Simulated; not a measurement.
**CH3BCl2O: single-point calculation**

The run: single-point calculation of CH3BCl2O. Method and program: RKS B97M-V/def2-TZVPP.

The geometry comes from this level: PBE0-D4/def2-TZVP.

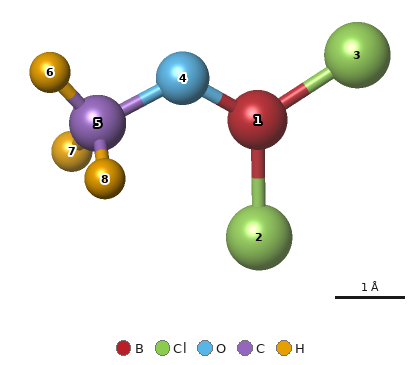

Figure 1. The structure (ball-and-stick view, seen at a tilt; atoms are numbered from 1 in the order of the input).

**Input file**
```yaml
crystal:
  periodic: [false, false, false]
  atoms:
    - {symbol: B, position_ang: [-0.597714, 1.094338, -0.389459]}
    - {symbol: Cl, position_ang: [-1.117266, 0.243224, -1.841826]}
    - {symbol: Cl, position_ang: [-1.570875, 2.414563, 0.223299]}
    - {symbol: O, position_ang: [0.515845, 0.770349, 0.266392]}
    - {symbol: C, position_ang: [1.386858, -0.277359, -0.131697]}
    - {symbol: H, position_ang: [2.206627, -0.298179, 0.584247]}
    - {symbol: H, position_ang: [0.865777, -1.236482, -0.121901]}
    - {symbol: H, position_ang: [1.778358, -0.093850, -1.133960]}
basis:
  gaussian: {orbitals: def2-TZVPP}
hamiltonian: {xc: {name: B97M-V}}
```

Machine: 4 threads of Arm Neoverse V1, 23 GiB of memory available, shared host.

Launch command:
```bash
dft run in.yaml --threads 4 --pin off --events-out ev --progress --plain --max-ram 9574MiB
```

**Log**
```
Functional definition: B97M-V
  name "B97M-V"
  cite "Mardirossian & Head-Gordon, J. Chem. Phys. 142, 074111 (2015) doi:10.1063/1.4907719"
  cite "Becke, J. Chem. Phys. 107, 8554 (1997) doi:10.1063/1.475007"
  cite "Vydrov & Van Voorhis, J. Chem. Phys. 133, 244103 (2010) doi:10.1063/1.3521275"
  # Of w^i u^j: cxij and so on, Table III.
  parameter cx00 = 1.000
  parameter cx01 = 1.308
  parameter cx02 = 1.901
  parameter cx10 = 0.416
  parameter cx11 = 3.070
  parameter css00 = 1.000
  parameter css02 = -1.855
  parameter css10 = -5.668
  parameter css32 = -20.497
  parameter css42 = -20.364
  parameter cos00 = 1.000
  parameter cos01 = 1.573
  parameter cos03 = -6.298
  parameter cos10 = 2.535
  parameter cos32 = -6.427
  parameter b = 6.0
  parameter c = 0.01
  gx(w, u) = cx00 + cx01*u + cx02*u^2 + (cx10 + cx11*u)*w
  gss(w, u) = css00 + css02*u^2 + css10*w + (css32*w^3 + css42*w^4)*u^2
  gos(w, u) = cos00 + cos01*u + cos03*u^3 + cos10*w + cos32*w^3*u^2
  exchange = spin_sum(e_x_unif_s*gx(b97_w, b97_u_x))
  correlation = spin_sum(e_c_pw_mod_same_spin*gss(b97_w, b97_u_same))
      + integral(e_c_pw_mod_opposite_spin*gos(b97_w_opposite, b97_u_opposite)) + vv10(b, c)
1265 factors; their error is unknown
mean field evaluation 1: about -28847.9795 eV, gradient 5.3e1 eV
mean field evaluation 2: about -28833.6427 eV, gradient 9.8e1 eV
mean field evaluation 4: about -28853.5934 eV, gradient 5.0e0 eV
mean field evaluation 8: about -28853.6509 eV, gradient 2.7e-1 eV
mean field evaluation 16: about -28853.6213 eV, gradient 3.0e-4 eV
mean field -28853.62129491 eV, -1060.3510249010 hartree, gradient 4.6e-5 eV, S^2 0.000000; 0 other end points of the search recorded, 0 dependent functions left out
reference -28853.62135066 eV, -1060.3510269498 hartree; 28, 28 occupied and 191, 191 virtual orbitals, 1265 factors
Total energy: -28853.62135066 eV, -1060.3510269498 hartree
```

**Results in brief**

| quantity | value |
| --- | --- |
| outcome | converged |
| total energy | −28853.6214 eV |
| SCF solution under orbital rotations | stable |
| wall time | 8 s (CPU time 30 s) |
| peak memory | 0.53 GiB |
